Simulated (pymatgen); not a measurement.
# Sr₃Fe₂O₆ seen with X-rays and with neutrons

Sr₃Fe₂O₆ (space group I4/mmm, No. 139), a = 3.892 Å and c = 20.004 Å (computed by DFT). The two patterns below are simulations from the same structure, for X-rays of 0.5 Å and neutrons of 1.5402 Å (without magnetic scattering). The axis Q = 4π sin θ/λ doesn’t depend on the wavelength, so lines of the same planes stand at the same place.

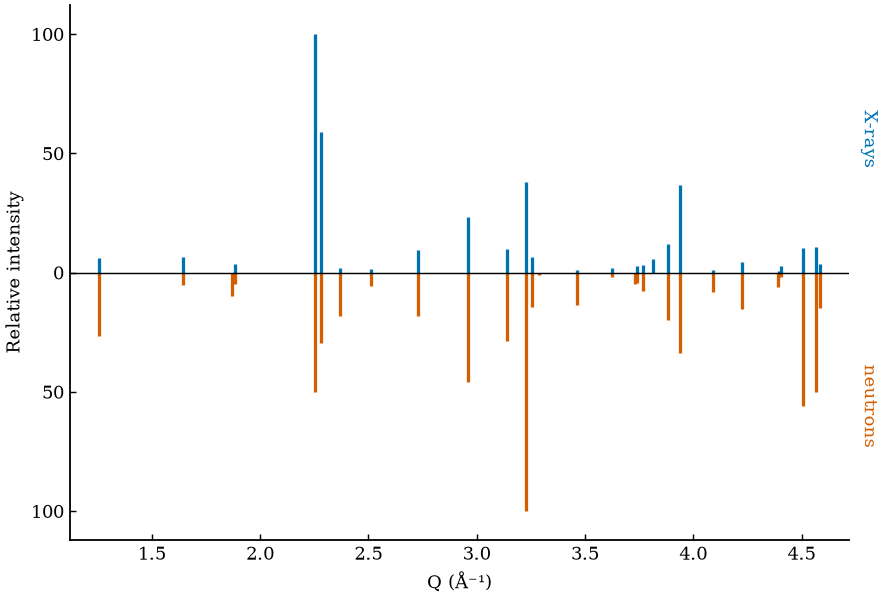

In the range that both cover, (105) (d = 2.790 Å) is the strongest line with X-rays and (200) (d = 1.946 Å) with neutrons. (200) goes from 38 % with X-rays to 100 % with neutrons. (105) goes from 100 % with X-rays to 50 % with neutrons. X-rays scatter from electrons, so Sr with 38 of them outweighs O with 8, and the atoms' scattering falls off towards high Q. Neutrons scatter from nuclei, without such a fall-off, and with scattering lengths that have nothing to do with the number of electrons: 7.0 fm for Sr, 9.4 fm for Fe and 5.8 fm for O. The X-ray pattern was computed with B factors of 1.3 to 1.9 Å², the neutron pattern with B factors of 0.5 to 0.9 Å². Both patterns are scaled to their strongest line in the range shown; lines under about 1 % are missing. Whether Sr₃Fe₂O₆ takes this structure at room conditions isn't tested here.

Measured cost of the runs behind these results (pymatgen, Sr3Fe2O6), all on 1 thread of Arm Neoverse V2, shared host:

| run | wall time |
| --- | --- |
| X-ray powder pattern | 1.5 s |
| neutron powder pattern | 1.6 s |
